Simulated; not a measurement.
# Mg_Zn in ZnO (P6_3mc), charge +1

One charge state (+1) of a substitutional impurity in ZnO (P6_3mc), run in a cell of 72 host atoms with 1 Zn taken out and 1 Mg put in.

Calculated with an electronic-structure code; plane-wave PAW DFT, r2SCAN; relaxation and single points of a defect supercell at fixed charge in a uniform background.

**1. The starting structure**

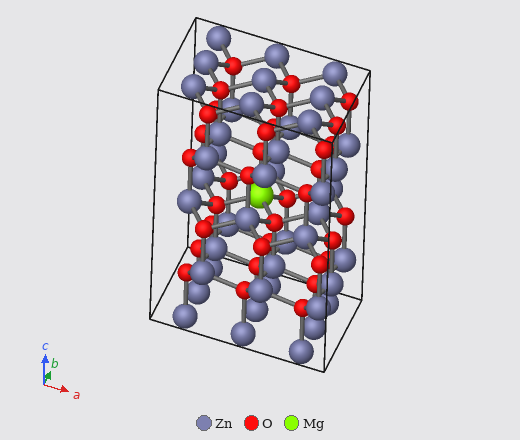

The starting structure, seen slightly off an axis (zinc blue, oxygen red, magnesium green). Some periodic images of atoms are drawn too.

The cell holds 72 atoms: 35 Zn, 36 O and 1 Mg. Its edges and angles: a = 9.705 Å, b = 9.705 Å, c = 10.424 Å, α = 90.0°, β = 90.0°, γ = 120.0°. It derives from ZnO (space group P6_3mc). Nearest the centre at fractional (0.444, 0.556, 0.500): Mg38 at 0.00 Å, O11 at 1.97 Å, O43 at 1.97 Å, O35 at 1.97 Å, O40 at 1.98 Å, Zn9 at 3.21 Å, Zn41 at 3.21 Å, Zn13 at 3.21 Å. The cell carries charge +1.

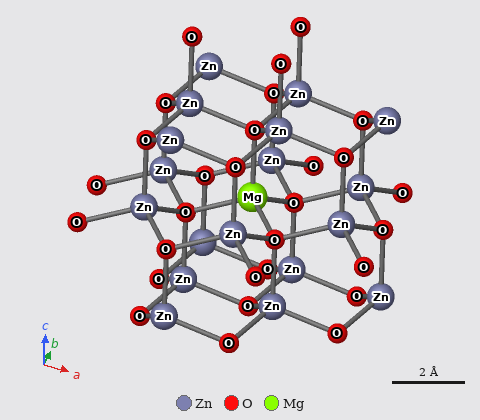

The atoms within 5 Å of the centre.

Coordinates:

```xyz
72
Lattice="9.7047 0.0000 0.0000 -4.8523 8.4045 0.0000 0.0000 0.0000 10.4244" Properties=species:S:1:pos:R:3 pbc="T T T"
Zn    1.6174    0.9338    2.6083
Zn    0.0000    1.8677    0.0022
O     1.6174    0.9338    4.5862
O     0.0000    1.8677    1.9801
Zn    1.6174    0.9338    7.8205
Zn    0.0000    1.8677    5.2144
O     1.6174    0.9338    9.7984
O     0.0000    1.8677    7.1923
Zn    0.0000    3.7353    2.6083
Zn   -1.6174    4.6692    0.0022
O     0.0000    3.7353    4.5862
O    -1.6174    4.6692    1.9801
Zn    0.0000    3.7353    7.8205
Zn   -1.6174    4.6692    5.2144
O     0.0000    3.7353    9.7984
O    -1.6174    4.6692    7.1923
Zn   -1.6174    6.5368    2.6083
Zn   -3.2349    7.4707    0.0022
O    -1.6174    6.5368    4.5862
O    -3.2349    7.4707    1.9801
Zn   -1.6174    6.5368    7.8205
Zn   -3.2349    7.4707    5.2144
O    -1.6174    6.5368    9.7984
O    -3.2349    7.4707    7.1923
Zn    4.8523    0.9338    2.6083
Zn    3.2349    1.8677    0.0022
O     4.8523    0.9338    4.5862
O     3.2349    1.8677    1.9801
Zn    4.8523    0.9338    7.8205
Zn    3.2349    1.8677    5.2144
O     4.8523    0.9338    9.7984
O     3.2349    1.8677    7.1923
Zn    3.2349    3.7353    2.6083
Zn    1.6174    4.6692    0.0022
O     3.2349    3.7353    4.5862
O     1.6174    4.6692    1.9801
Zn    3.2349    3.7353    7.8205
Mg    1.6174    4.6692    5.2144
O     3.2349    3.7353    9.7984
O     1.6174    4.6692    7.1923
Zn    1.6174    6.5368    2.6083
Zn    0.0000    7.4707    0.0022
O     1.6174    6.5368    4.5862
O     0.0000    7.4707    1.9801
Zn    1.6174    6.5368    7.8205
Zn    0.0000    7.4707    5.2144
O     1.6174    6.5368    9.7984
O     0.0000    7.4707    7.1923
Zn    8.0872    0.9338    2.6083
Zn    6.4698    1.8677    0.0022
O     8.0872    0.9338    4.5862
O     6.4698    1.8677    1.9801
Zn    8.0872    0.9338    7.8205
Zn    6.4698    1.8677    5.2144
O     8.0872    0.9338    9.7984
O     6.4698    1.8677    7.1923
Zn    6.4698    3.7353    2.6083
Zn    4.8523    4.6692    0.0022
O     6.4698    3.7353    4.5862
O     4.8523    4.6692    1.9801
Zn    6.4698    3.7353    7.8205
Zn    4.8523    4.6692    5.2144
O     6.4698    3.7353    9.7984
O     4.8523    4.6692    7.1923
Zn    4.8523    6.5368    2.6083
Zn    3.2349    7.4707    0.0022
O     4.8523    6.5368    4.5862
O     3.2349    7.4707    1.9801
Zn    4.8523    6.5368    7.8205
Zn    3.2349    7.4707    5.2144
O     4.8523    6.5368    9.7984
O     3.2349    7.4707    7.1923
```

Known beforehand: the electronic dielectric constant, (5.30, 5.30, 5.34), and the static one, (10.07, 10.07, 10.93), from a response run on this crystal (DFPT, PBEsol) at that run's own cell.

The cell's shortest repeat is 9.7 Å.

Spin is on, and the cell's moment is fixed at 1 μB.

**2. Relaxation, r2SCAN**

Each atom starts 0.05 Å or so off its site in a random direction: a symmetric start keeps its symmetry, and would miss off-centre moves and Jahn–Teller distortions. Forces are taken at one point at (¼, ¼, ¼). The cell holds 1 electron fewer than the neutral one, with a uniform background that keeps it neutral on the whole. The electron count is odd, so at least one spin is unpaired; this run locks the moment at 1 μB.

qp1_M1.relax/input.yaml reads:

```yaml
crystal:
  lattice:
    - [3.23489549, 0.0, 0.0]
    - [-1.61744775, 2.80150168, 0.0]
    - [0.0, 0.0, 5.2122085]
  atoms:
    - { symbol: Zn, position: [0.66666667, 0.33333333, 0.50041752] }
    - { symbol: Zn, position: [0.33333333, 0.66666667, 0.00041752] }
    - { symbol: O, position: [0.66666667, 0.33333333, 0.87989248] }
    - { symbol: O, position: [0.33333333, 0.66666667, 0.37989248] }
  supercell: [3, 3, 2]
  defects: [{ substitution: { at: 37, symbol: Mg } }]
total_charge: 1
basis:
  ecutwfc: 500
  xc_grid: 2
hamiltonian:
  xc: r2scan
  pseudopotentials: { kind: paw, paw: { folder: soft_1 } }
kpoints:
  mp_grid: { grid: [1, 1, 1], shift: [0.25, 0.25, 0.25] }
magnetization:
  spin_polarized: true
  initial_magnetization: 1
  spin_locking: { lock_magnetization: hard }
scf:
  occupations: { method: fixed }
  max_iter: 80
output:
  forces: true
  charged_corrections: { epsilon: [5.3, 5.3, 5.34], static_epsilon: [10.07, 10.07, 10.93] }
relax:
  f_tol: 0.02
  max_steps: 80
  random_displacement: { amplitude: 0.05, seed: 7640 }
checkpoint:
  write: "../qp1_M1.relax.run"
  compress: false
  write_wavefunctions: true
  write_every: 100000
```

The run is started by

```bash
$ dft run input.yaml --threads 4 --pin off --max-ram 15073MiB --backend cpu --events-out ev --progress --plain --runs-dir out
```

Numbers of over 12 decimals in the logs are rounded to 6 here.

What it wrote:

```text
[... repeated set-up lines and file paths are left out, and long positions are rounded to six places ...]
Warning: This run holds its total moment fixed (magnetization.spin_locking.lock_magnetization: hard) and mixes its density by anderson or broyden (scf.mixing.algorithm, typed or taken by auto). [...]
Engine: dft, aarch64-unknown-linux-gnu
Pseudopotentials: kind: paw
Pseudopotential: Zn, paw, valence charge 12, recommended cutoff 500 eV (meta_gga), soft_1/Zn.paw
Pseudopotential: O, paw, valence charge 6, recommended cutoff 500 eV (meta_gga), soft_1/O.paw
Pseudopotential: Mg, paw, valence charge 10, recommended cutoff 500 eV (meta_gga), soft_1/Mg.paw
Functional definition: r2SCAN
  parameter k0 = 0.174
  parameter k1 = 0.065
  parameter a1 = 4.9479
  exchange = r2scan_x(k0 = k0, k1 = k1, a1 = a1)
  correlation = r2scan_c
Crystal: 72 atoms, lattice volume = 850.248 Å³
Basis set: ecut = 500 eV, 21561 PW (Γ), exchange–correlation on 144×144×160 points (8 copies of the dense FFT grid, shifted against one another)
Bands: 395, of which v1, the nominal top of the filled ones, is band 323 counted from 1 (322 counted from 0)
Symmetry: 1 space group operations
k-points: 1
Non-local potential: Zn, projectors of the file, l = 0: 2, l = 1: 2, l = 2: 3, l = 3: 1
Non-local potential: O, projectors of the file, l = 0: 2, l = 1: 2, l = 2: 1
Non-local potential: Mg, projectors of the file, l = 0: 3, l = 1: 2, l = 2: 1
PAW form: soft (Blöchl's): semilocal exchange-correlation on the pseudo side does not see the compensation charge
PAW frozen core: Zn, regenerated for the run's functional (the file was generated under x = pbe(κ = 0.804, μ = 0.219515), c = pbe(β = 0.066725))
PAW frozen core: O, regenerated for the run's functional (the file was generated under x = pbe(κ = 0.804, μ = 0.219515), c = pbe(β = 0.066725))
PAW frozen core: Mg, regenerated for the run's functional (the file was generated under x = pbe(κ = 0.804, μ = 0.219515), c = pbe(β = 0.066725))
PAW one-centre angular grid: Zn, 590 points (default); XC on 160 Gauss nodes
PAW one-centre angular grid: O, 302 points (default); XC on 160 Gauss nodes
PAW one-centre angular grid: Mg, 302 points (default); XC on 224 Gauss nodes
Initial density: superposition of atomic densities (chi_scale 0.1, normalization cell, long waves kept (reshape's long-wave potential 0.09 eV rms))
Starting moments: Σ|m| = 1 μB on 72 of 72 sites
Initial wavefunctions: pseudopotential atomic-orbital guess
Functional: x = r2scan, c = r2scan; τ floored in thin density (d = 2e-4 eV/Å³)
SCF iter   1: F=—  HF=-138847.134844 eV  |F-HF|=—  |Δ(HF+E_count)|=         —  Δρ=6.56e-2 (↑6.40e-2 ↓6.56e-2)  dr2=7.55e1  dr2_τ=3.93e-1  dr2_m=3.32e-2  M=1.000 μB ∫|m|=1.055 μB  β_m=1.20  ethr=3.10e-3  ⟨swp⟩=4.0  Hψ=2874  notcnv=0  defer=138
preconditioner: auto → Resta (q_TF=auto, 2.606 Å⁻¹)  ε∞=5.7  [insulator: Δε(μ)=0.024 eV  Ē_g=14.904 eV  n_scr=242 (ndim 8)  ℏωp=32.1 eV  f_vac=0.000  ε∞_Penn≈5.7]
spin=Collinear: Resta preconditioning applied to the charge; magnetization (m = ρ↑ − ρ↓) channel mixes plain (no charge-response kernel on spin).
SCF iter   2: F=—  HF=-138829.867586 eV  |F-HF|=—  |Δ(HF+E_count)|=    1.73e1  Δρ=3.46e-2 (↑3.46e-2 ↓3.39e-2)  dr2=2.41e1  dr2_τ=9.08e-2  dr2_m=2.80e-3  M=1.000 μB ∫|m|=1.193 μB  β_m=1.20  ethr=3.10e-3  ⟨swp⟩=2.0  Hψ=1433  notcnv=0  defer=139  κ⁻¹=1.0e0(r=1)
SCF iter   3: F=—  HF=-138826.818506 eV  |F-HF|=—  |Δ(HF+E_count)|=    3.05e0  Δρ=9.05e-3 (↑8.94e-3 ↓9.05e-3)  dr2=2.77e0  dr2_τ=1.52e-2  dr2_m=1.44e-3  M=1.000 μB ∫|m|=1.243 μB  β_m=1.20  ethr=3.10e-3  ⟨swp⟩=2.0  Hψ=1369  notcnv=0  defer=139  κ⁻¹=1.4e-2(r=2)
SCF iter   4: F=—  HF=-138826.403809 eV  |F-HF|=—  |Δ(HF+E_count)|=   4.15e-1  Δρ=4.61e-3 (↑4.50e-3 ↓4.61e-3)  dr2=5.47e-1  dr2_τ=7.77e-3  dr2_m=1.46e-3  M=1.000 μB ∫|m|=1.222 μB  β_m=1.20  ethr=4.29e-4  ⟨swp⟩=2.0  Hψ=1306  notcnv=0  defer=140  κ⁻¹=8.6e-3(r=3)
SCF iter   5: F=—  HF=-138826.800042 eV  |F-HF|=—  |Δ(HF+E_count)|=   3.96e-1  Δρ=3.94e-3 (↑3.93e-3 ↓3.94e-3)  dr2=2.24e-1  dr2_τ=1.75e-3  dr2_m=6.07e-5  M=1.000 μB ∫|m|=1.240 μB  β_m=1.20  ethr=8.47e-5  ⟨swp⟩=2.0  Hψ=1227  notcnv=0  defer=141  κ⁻¹=7.2e-4(r=4)
SCF iter   6: F=—  HF=-138826.883086 eV  |F-HF|=—  |Δ(HF+E_count)|=   8.30e-2  Δρ=9.57e-4 (↑7.84e-4 ↓9.57e-4)  dr2=2.27e-2  dr2_τ=2.49e-4  dr2_m=4.49e-4  M=1.000 μB ∫|m|=1.246 μB  β_m=1.20  ethr=3.47e-5  ⟨swp⟩=2.0  Hψ=1307  notcnv=0  defer=141  κ⁻¹=1.9e-4(r=5)
SCF iter   7: F=—  HF=-138826.871112 eV  |F-HF|=—  |Δ(HF+E_count)|=   1.20e-2  Δρ=5.83e-4 (↑5.83e-4 ↓5.55e-4)  dr2=6.54e-3  dr2_τ=5.62e-5  dr2_m=2.80e-5  M=1.000 μB ∫|m|=1.244 μB  β_m=1.20  ethr=3.52e-6  ⟨swp⟩=2.5  Hψ=1305  notcnv=0  defer=141  κ⁻¹=6.1e-5(r=6)
SCF iter   8: F=—  HF=-138826.870639 eV  |F-HF|=—  |Δ(HF+E_count)|=   4.73e-4  Δρ=3.92e-4 (↑3.92e-4 ↓3.70e-4)  dr2=1.43e-3  dr2_τ=1.66e-5  dr2_m=9.13e-6  M=1.000 μB ∫|m|=1.243 μB  β_m=1.20  ethr=1.01e-6  ⟨swp⟩=2.0  Hψ=1438  notcnv=0  defer=141  κ⁻¹=1.5e-5(r=7)
SCF iter   9: F=—  HF=-138826.880010 eV  |F-HF|=—  |Δ(HF+E_count)|=   9.37e-3  Δρ=3.57e-4 (↑3.40e-4 ↓3.57e-4)  dr2=1.67e-3  dr2_τ=5.75e-6  dr2_m=2.49e-6  M=1.000 μB ∫|m|=1.243 μB  β_m=1.20  ethr=2.22e-7  ⟨swp⟩=2.0  Hψ=1307  notcnv=0  defer=141  κ⁻¹=4.0e-6(r=8)
SCF iter  10: F=—  HF=-138826.880571 eV  |F-HF|=—  |Δ(HF+E_count)|=   5.61e-4  Δρ=1.67e-4 (↑1.65e-4 ↓1.67e-4)  dr2=5.24e-4  dr2_τ=1.62e-6  dr2_m=2.25e-7  M=1.000 μB ∫|m|=1.243 μB  β_m=1.20  ethr=2.22e-7  ⟨swp⟩=2.0  Hψ=1212  notcnv=0  defer=141  κ⁻¹=1.1e-6(r=8)
SCF iter  11: F=—  HF=-138826.880255 eV  |F-HF|=—  |Δ(HF+E_count)|=   3.16e-4  Δρ=7.08e-5 (↑7.08e-5 ↓7.02e-5)  dr2=1.17e-4  dr2_τ=5.91e-7  dr2_m=2.11e-7  M=1.000 μB ∫|m|=1.243 μB  β_m=1.20  ethr=8.13e-8  ⟨swp⟩=3.0  Hψ=1287  notcnv=0  defer=141  κ⁻¹=4.5e-6(r=8)
SCF iter  12: F=—  HF=-138826.880146 eV  |F-HF|=—  |Δ(HF+E_count)|=   1.09e-4  Δρ=3.65e-5 (↑3.63e-5 ↓3.65e-5)  dr2=1.78e-5  dr2_τ=2.68e-7  dr2_m=8.33e-8  M=1.000 μB ∫|m|=1.243 μB  β_m=1.20  ethr=1.82e-8  ⟨swp⟩=2.0  Hψ=1213  notcnv=0  defer=141  κ⁻¹=1.2e-5(r=8)
SCF iter  13: F=-138826.880163 eV  HF=-138826.880162 eV  |F-HF|=1.33e-6  |Δ(HF+E_count)|=   1.56e-5  Δρ=1.13e-5 (↑9.61e-6 ↓1.13e-5)  dr2=1.51e-6  dr2_τ=2.62e-8  dr2_m=4.02e-8  M=1.000 μB ∫|m|=1.243 μB  ethr=1.55e-9  ⟨swp⟩=3.0  Hψ=2088  notcnv=0
SCF 1 converged in 13 iterations: F = -138826.880163 eV  dr2 = 1.51e-6
  greatest PAW one-centre occupation: 1.000 electrons in one spin orbital (limit 2), on the Mg atom at site 37 (counted from 0), in its partial waves of l = 0
[...]
SCF iter   1: F=—  HF=-138827.962840 eV  |F-HF|=—  |Δ(HF+E_count)|=         —  Δρ=2.58e-5 (↑2.58e-5 ↓2.56e-5)  dr2=1.16e-5  dr2_τ=1.21e-7  dr2_m=6.58e-8  M=1.000 μB ∫|m|=1.245 μB  β_m=1.20  ethr=1.80e-9  ⟨swp⟩=1.0  Hψ=1998  notcnv=0  defer=132
SCF iter   2: F=—  HF=-138827.962847 eV  |F-HF|=—  |Δ(HF+E_count)|=   7.71e-6  Δρ=1.93e-5 (↑1.87e-5 ↓1.93e-5)  dr2=7.24e-6  dr2_τ=5.38e-8  dr2_m=1.04e-8  M=1.000 μB ∫|m|=1.245 μB  β_m=1.20  ethr=1.80e-9  ⟨swp⟩=1.0  Hψ=658  notcnv=0  defer=132  κ⁻¹=1.0e0(r=1)
SCF iter   3: F=—  HF=-138827.962855 eV  |F-HF|=—  |Δ(HF+E_count)|=   7.70e-6  Δρ=8.09e-6 (↑8.09e-6 ↓6.86e-6)  dr2=1.96e-6  dr2_τ=8.99e-9  dr2_m=1.75e-8  M=1.000 μB ∫|m|=1.245 μB  β_m=1.20  ethr=1.12e-9  ⟨swp⟩=3.0  Hψ=1438  notcnv=0  defer=132  κ⁻¹=8.6e-2(r=2)
SCF iter   4: F=—  HF=-138827.962856 eV  |F-HF|=—  |Δ(HF+E_count)|=   3.81e-7  Δρ=3.62e-6 (↑3.18e-6 ↓3.62e-6)  dr2=4.04e-7  dr2_τ=2.15e-9  dr2_m=8.26e-9  M=1.000 μB ∫|m|=1.245 μB  β_m=1.20  ethr=3.04e-10  ⟨swp⟩=3.0  Hψ=1390  notcnv=0  defer=132  κ⁻¹=4.4e-2(r=3)
SCF iter   5: F=—  HF=-138827.962855 eV  |F-HF|=—  |Δ(HF+E_count)|=   5.91e-8  Δρ=2.68e-6 (↑2.64e-6 ↓2.68e-6)  dr2=1.44e-7  dr2_τ=1.26e-9  dr2_m=8.10e-10  M=1.000 μB ∫|m|=1.245 μB  β_m=1.20  ethr=6.26e-11  ⟨swp⟩=2.0  Hψ=1253  notcnv=0  defer=132  κ⁻¹=1.1e-2(r=4)
SCF iter   6: F=-138827.962856 eV  HF=-138827.962856 eV  |F-HF|=3.70e-8  |Δ(HF+E_count)|=   1.59e-7  Δρ=1.57e-6 (↑1.54e-6 ↓1.57e-6)  dr2=4.62e-8  dr2_τ=3.15e-10  dr2_m=1.10e-10  M=1.000 μB ∫|m|=1.245 μB  ethr=1.55e-11  ⟨swp⟩=3.0  Hψ=2086  notcnv=0
SCF 4 converged in 6 iterations: F = -138827.962856 eV  dr2 = 4.62e-8
relax step   4: F+E_penalty+E_count = -138827.96285565 eV  Δ(F+E_penalty+E_count) = -3.381e-6 eV  max|allowed force component| = 1.643e-2 eV/Å  Δτ_max = 0.0000 Å  (6 SCF iters, accepted)
NSCF: frozen V_eff on 1 k-points
the band table was solved once a step of the walk had ended and its energy, with any forces and stress, was formed, with the checks that follow a solve (3057 applications of the Hamiltonian). They found nothing against the state; [...]
iter 1 solved again at ethr=7.13e-12 eV; its pass at ethr=3.10e-3 eV (dr2=4.60e-8 eV) is discarded
SCF iter   1: F=—  HF=-138827.962856 eV  |F-HF|=—  |Δ(HF+E_count)|=         —  Δρ=1.57e-6 (↑1.53e-6 ↓1.57e-6)  dr2=4.61e-8  dr2_τ=3.15e-10  dr2_m=1.10e-10  M=1.000 μB ∫|m|=1.245 μB  β_m=1.20  ethr=7.13e-12  ⟨swp⟩=1.0  Hψ=2198  notcnv=0
SCF iter   2: F=-138827.962856 eV  HF=-138827.962856 eV  |F-HF|=1.66e-8  |Δ(HF+E_count)|=   2.50e-8  Δρ=1.22e-6 (↑1.19e-6 ↓1.22e-6)  dr2=3.17e-8  dr2_τ=1.43e-10  dr2_m=2.33e-11  M=1.000 μB ∫|m|=1.245 μB  ethr=7.13e-12  ⟨swp⟩=2.0  Hψ=1443  notcnv=0
SCF 5 converged in 2 iterations: F = -138827.962856 eV  dr2 = 3.17e-8
NSCF: frozen V_eff on 1 k-points
the band table was solved once a step of the walk had ended and its energy, with any forces and stress, was formed, with the checks that follow a solve (2236 applications of the Hamiltonian). They found nothing against the state; [...]
SCF converged after 2 iterations
Stability not checked: this state was not tested for a lower state beside it, because the mixer in use, unlike msr1, does not test its closes by its own steps (another_mixer; see scf.mixing.algorithm and scf.lower_state_search)
Magnetization: 1.0000 μB (323.0000 up, 322.0000 down)
Absolute magnetization: 1.2493 μB (∫|ρ↑−ρ↓|, with the PAW one-centre terms)
Spin contamination: 0.0008 ħ² per cell (⟨S²⟩ above its minimum at these occupations)
Per-site moments (μB) at R_I (Å): [(0.00886732, 0.812714), (0.00914561, 0.812432), (0.022048, 0.812954), [... 69 left out ...]
Free energy (F): -138827.962856 eV
Harris-Foulkes:  -138827.962856 eV  (|F-HF|=1.66e-8)
Internal energy: -138827.962856 eV  (E = F + TS)
E sigma→0 (E₀):  -138827.962856 eV
Fermi energy:    6.568243 (↑ 6.568243, ↓ 6.559551) eV
--- Per-component energies (eV) ---
  E_band       = 451.092842
  E_kinetic    = 11247.108322
  E_local      = -79762.875399  (includes V_loc(G=0)·N_el)
  E_nonlocal   = 31159.932093
  E_hartree    = 30003.287971
  E_xc         = -4992.847826
  E_vxc        = -5461.090890  (∫ρ·V_xc dr)
  E_paw        = -73378.011555  (= ΣΔE_a)
  E_vpaw       = -17061.345345  (= ΣTr[D̂ρ^β])
  E_aug_tail   = 0.011712  (compensation charges beyond the density's cutoff)
  E_vtau       = 322.762770  (kinetic-family band-sum trace: ∫τ·v_τ [+ j·A + Jᵃ·Aᵃ] dr)
  E_ewald      = -53097.000496
  E_core_change = -7.567679  (= ΣΔE_core)
  E_smearing   = -0.000000  (= −TS)
  E_closure    = -0.000000  (closes the sum)
  E_deformation_potential = 14.138051  (in the stress; not in F)
  Σ components = -138827.962856   (vs F -138827.962856, Δ=0.00e0)
--- Forces (eV/Å), atoms counted from 1 ---
  atom   1  Zn     0.00274886    -0.00726879     0.00183233
  atom   2  Zn     0.00666508    -0.00541138     0.00012492
  [... 6 atoms left out ...]
  atom   9  Zn     0.00473304     0.01025434    -0.00458041
  [... 1 atom left out ...]
  atom  11  O     -0.00040513     0.00985991     0.00301285
  [... 1 atom left out ...]
  atom  13  Zn     0.00085470    -0.00189252     0.00078217
  [... 19 atoms left out ...]
  atom  33  Zn     0.00120060     0.00117348     0.00346274
  [... 1 atom left out ...]
  atom  35  O      0.00078526     0.00117582     0.00143769
  [... 2 atoms left out ...]
  atom  38  Mg     0.01034939    -0.00464866    -0.00792977
  [... 1 atom left out ...]
  atom  40  O      0.00700295     0.00167066    -0.01030965
  atom  41  Zn    -0.00313227    -0.00941891     0.00041663
  [... 1 atom left out ...]
  atom  43  O     -0.00733515     0.00004189     0.00649000
  [... 1 atom left out ...]
  atom  45  Zn    -0.00264687    -0.00632769     0.00009763
  [... 27 atoms left out ...]
  max |Σ_I F_I| component: 2.54e-2 eV/Å
--- Charged-cell corrections in eV (Makov–Payne, q = +1.000 e, ε = [10.070, 10.070, 10.930]) ---
  F (periodic)     = -138827.962856  (uncorrected; the corrections below are reported, never added to it)
  E_corr1          = +0.209311  (monopole, q²α_M/2ε̄L, of the cell on which ε is isotropic)
  F Makov-Payne    = -138827.753544  (F + E_corr1; no measured alignment; for a localised charge, not one spread in a band: unchecked)
  no potential alignment in this run, which stands beside a crystal: run the host's input off dft write-host-input, and read the two finished runs by dft place-levels (neither reads a slab, a wire or a sheet, whose cell leaves a vacuum)
--- Band table (eV) ---
  k-point 0 ↑: bands = ["-68.6621", "-33.7841", "-33.7804", "-33.7788", [... 387 left out ...] "17.7552", "17.7631", "17.7765", "17.8106"]
  k-point 0 ↓: bands = ["-68.6622", "-33.7843", "-33.7805", "-33.7790", [... 387 left out ...] "17.7565", "17.7640", "17.7777", "17.8144"]
--- Relaxed structure (4 steps of the walk, 4 accepted, 0 SCFs on fresh bases) ---
  F+E_penalty+E_count = -138827.96285565 eV   max|allowed force component| = 1.643e-2 eV/Å
  atoms:
    - { symbol: Zn, position: [0.222473, 0.111247, 0.250410] }
    - { symbol: Zn, position: [0.111064, 0.222499, 2.039029315051076e-5] }
    [... 6 atoms left out ...]
    - { symbol: Zn, position: [0.221317, 0.443891, 0.250633] }
    [... 1 atom left out ...]
    - { symbol: O, position: [0.222468, 0.444617, 0.440161] }
    [... 1 atom left out ...]
    - { symbol: Zn, position: [0.223025, 0.444932, 0.750642] }
    [... 19 atoms left out ...]
    - { symbol: Zn, position: [0.556218, 0.444098, 0.250811] }
    [... 1 atom left out ...]
    - { symbol: O, position: [0.555331, 0.444609, 0.440411] }
    [... 2 atoms left out ...]
    - { symbol: Mg, position: [0.444358, 0.555555, 0.499920] }
    [... 1 atom left out ...]
    - { symbol: O, position: [0.444532, 0.555591, 0.689376] }
    - { symbol: Zn, position: [0.556291, 0.778869, 0.250610] }
    [... 1 atom left out ...]
    - { symbol: O, position: [0.555294, 0.777469, 0.440197] }
    [... 1 atom left out ...]
    - { symbol: Zn, position: [0.555147, 0.777068, 0.750689] }
    [... 27 atoms left out ...]
```

The job ended after 4.9 min (4 threads of Arm Neoverse V2, shared host; peak memory 5 GiB; 19 min of CPU time).

[end of part 1 of 2]

[Logs are printed without paths, hosts, clocks, repeated set-up lines and the standing remarks that a program may print on its own settings, such as how far it seeks lower states.]

[Hosts, paths, dates, database ids (printed as entryN), source tags and the programs' standing remarks are cut or masked in the printed files.]

[A defect's name tells the site on which it was built; relaxed atoms can leave that site.]

[For some hosts the program warned that the k-mesh of the response run may be too coarse for force constants and the static dielectric constant; such warnings are not shown here.]
